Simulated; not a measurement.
# C₃H₁₀BN: reading failed and doubtful runs

3 inputs were typed for C₃H₁₀BN. Each is run as it stands; the log then has to tell whether the result can be used.

The runs use an electronic-structure code, Gaussian basis; the settings change from run to run.

### Step 1. The relaxed structure

The structure was relaxed beforehand with PBE0-D4 in a triple-zeta def2 set.

SMILES `CCB(C)N`, 15 atoms, charge 0, spin multiplicity 1.

Atoms are counted from 1 here; the program's logs count them from 0.

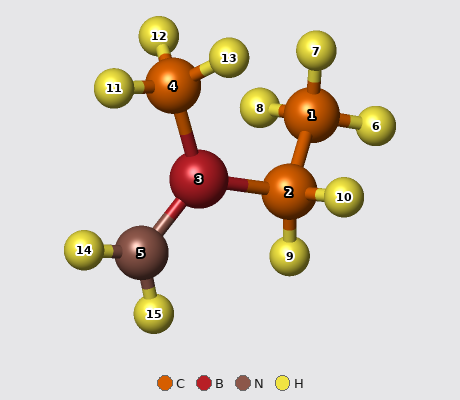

The geometry (carbon orange, boron red, nitrogen brown, hydrogen yellow); atoms are numbered from 1 in the order of the file.

### Step 2. Try 1

File in.yaml:

```yaml
crystal:
  periodic: [false, false, false]
  atoms:
    - {symbol: C, position_ang: [-1.711878, 0.570833, 0.623965]}
    - {symbol: C, position_ang: [-0.400192, 1.044954, 0.002105]}
    - {symbol: B, position_ang: [0.618874, -0.108766, -0.365856]}
    - {symbol: C, position_ang: [0.884803, -1.313615, 0.616801]}
    - {symbol: N, position_ang: [1.305757, -0.047389, -1.582131]}
    - {symbol: H, position_ang: [-2.363909, 1.406945, 0.889777]}
    - {symbol: H, position_ang: [-1.534453, -0.008046, 1.533898]}
    - {symbol: H, position_ang: [-2.269385, -0.071850, -0.063478]}
    - {symbol: H, position_ang: [-0.609965, 1.676950, -0.869520]}
    - {symbol: H, position_ang: [0.110749, 1.702478, 0.720499]}
    - {symbol: H, position_ang: [1.710539, -1.961955, 0.311172]}
    - {symbol: H, position_ang: [-0.010768, -1.940046, 0.697803]}
    - {symbol: H, position_ang: [1.091690, -0.960794, 1.632624]}
    - {symbol: H, position_ang: [1.991176, -0.727610, -1.863383]}
    - {symbol: H, position_ang: [1.165260, 0.687112, -2.254874]}
basis:
  gaussian: {orbitals: def2-mTZVP}
total_charge: 1
magnetization: {spin_polarized: true, initial_magnetization: 1}
hamiltonian: {xc: {name: wB97M-V}, dispersion: d4}
accuracy: high
output: {forces: true}
```

The run is started by

```console
$ dft run in.yaml --threads 4 --pin off --events-out ev --progress --plain --max-ram 10444MiB
```

What it wrote:

```text
Error: invalid value for `hamiltonian.dispersion`: no damping is tabulated for this functional; type it, or the functional that lends it
```

Run time: 0.05 s. Hardware: 4 threads of Arm Neoverse V1, shared host.

What is wrong: Refused before any calculation. The dispersion term doesn't go with the functional. It also asks for charge 1 and multiplicity 2, another species or state than the molecule above. To mend it, leave the dispersion key out, since this functional holds its own nonlocal correlation, and set charge and spin to those of the species named.

### Step 3. Try 2

File in.yaml:

```yaml
crystal:
  periodic: [false, false, false]
  atoms:
    - {symbol: C, position_ang: [-1.711878, 0.570833, 0.623965]}
    - {symbol: C, position_ang: [-0.400192, 1.044954, 0.002105]}
    - {symbol: B, position_ang: [0.618874, -0.108766, -0.365856]}
    - {symbol: C, position_ang: [0.884803, -1.313615, 0.616801]}
    - {symbol: N, position_ang: [1.305757, -0.047389, -1.582131]}
    - {symbol: H, position_ang: [-2.363909, 1.406945, 0.889777]}
    - {symbol: h, position_ang: [-1.534453, -0.008046, 1.533898]}
    - {symbol: H, position_ang: [-2.269385, -0.071850, -0.063478]}
    - {symbol: H, position_ang: [-0.609965, 1.676950, -0.869520]}
    - {symbol: H, position_ang: [0.110749, 1.702478, 0.720499]}
    - {symbol: H, position_ang: [1.710539, -1.961955, 0.311172]}
    - {symbol: H, position_ang: [-0.010768, -1.940046, 0.697803]}
    - {symbol: H, position_ang: [1.091690, -0.960794, 1.632624]}
    - {symbol: H, position_ang: [1.991176, -0.727610, -1.863383]}
    - {symbol: H, position_ang: [1.165260, 0.687112, -2.254874]}
basis:
  gaussian: {orbitals: cc-pVTZ}
total_charge: 1
magnetization: {spin_polarized: true, initial_magnetization: 1}
hamiltonian: {xc: {name: B97}}
```

Launched as before.

What it wrote:

```text
Error: YAML parse error: error: line 10 column 16: `h` is not an element symbol (H … Og, case-exact)
  --> <input>:10:16
   |
 8 |     - {symbol: N, position_ang: [1.305757, -0.047389, -1.582131]}
 9 |     - {symbol: H, position_ang: [-2.363909, 1.406945, 0.889777]}
10 |     - {symbol: h, position_ang: [-1.534453, -0.008046, 1.533898]}
   |                ^ `h` is not an element symbol (H … Og, case-exact)
11 |     - {symbol: H, position_ang: [-2.269385, -0.071850, -0.063478]}
12 |     - {symbol: H, position_ang: [-0.609965, 1.676950, -0.869520]}
   |
```

Run time: 0.05 s. Hardware: 4 threads of Arm Neoverse V1, shared host.

What is wrong: Refused before any calculation. An element symbol is wrong. It also asks for charge 1 and multiplicity 2, another species or state than the molecule above. Cure: correct the symbol, and set charge and spin to those of the species named.

### Step 4. Try 3

File in.yaml:

```yaml
crystal:
  periodic: [false, false, false]
  atoms:
    - {symbol: C, position_ang: [-1.624599, 0.517283, 0.692636]}
    - {symbol: C, position_ang: [-0.370977, 0.935213, -0.139885]}
    - {symbol: B, position_ang: [0.651867, 0.052707, -0.373779]}
    - {symbol: C, position_ang: [0.920447, -1.343008, 0.639794]}
    - {symbol: N, position_ang: [1.200273, -0.146297, -1.597833]}
    - {symbol: H, position_ang: [-2.372488, 1.372345, 0.810064]}
    - {symbol: H, position_ang: [-1.641575, -0.100288, 1.625800]}
    - {symbol: H, position_ang: [-2.308542, -0.069566, 0.028183]}
    - {symbol: H, position_ang: [-0.672971, 1.669542, -0.883253]}
    - {symbol: H, position_ang: [0.210121, 1.740882, 0.657158]}
    - {symbol: H, position_ang: [1.738567, -2.006656, 0.420769]}
    - {symbol: H, position_ang: [0.069261, -2.105464, 0.685641]}
    - {symbol: H, position_ang: [1.214720, -0.874832, 1.519105]}
    - {symbol: H, position_ang: [1.922278, -0.704137, -1.888723]}
    - {symbol: H, position_ang: [1.094872, 0.649805, -2.381195]}
basis:
  gaussian: {orbitals: def2-SVP}
hamiltonian: {xc: {name: HF}}
correlation: {method: mp2, frozen_orbitals: {C: 9}}
output: {forces: true}
```

The command is unchanged.

What it wrote:

```text
Functional definition: HF
  name "HF"
  cite "Fock, Z. Phys. 61, 126 (1930) doi:10.1007/BF01340294"
  parent pbe
  exchange = exact_x
  correlation = 0
Error: "frozen_orbitals" has no count for B
```

Run time: 0.05 s. Hardware: 4 threads of Arm Neoverse V1, shared host.

What is wrong: Refused before any calculation. Frozen orbitals are typed for one element alone, and the program wants a count for each. Its coordinates are also moved off the relaxed structure (shortest distance 0.96 Å, against 1.01 Å), and have to be restored too. Cure: leave frozen_orbitals out, or give every element a count that its core really has.

### Step 5. How the tries ended

| try | level | ended | cause | time |
| --- | --- | --- | --- | --- |
| 1 | wB97M-V/def2-mTZVP | refused | the dispersion term doesn't go with the functional | 0.05 s |
| 2 | B97/cc-pVTZ | refused | an element symbol is wrong | 0.05 s |
| 3 | MP2/def2-SVP | refused | frozen orbitals are typed for one element alone, and the program wants a count for each | 0.05 s |

In words: 3 refused. A refusal costs next to no computing time.
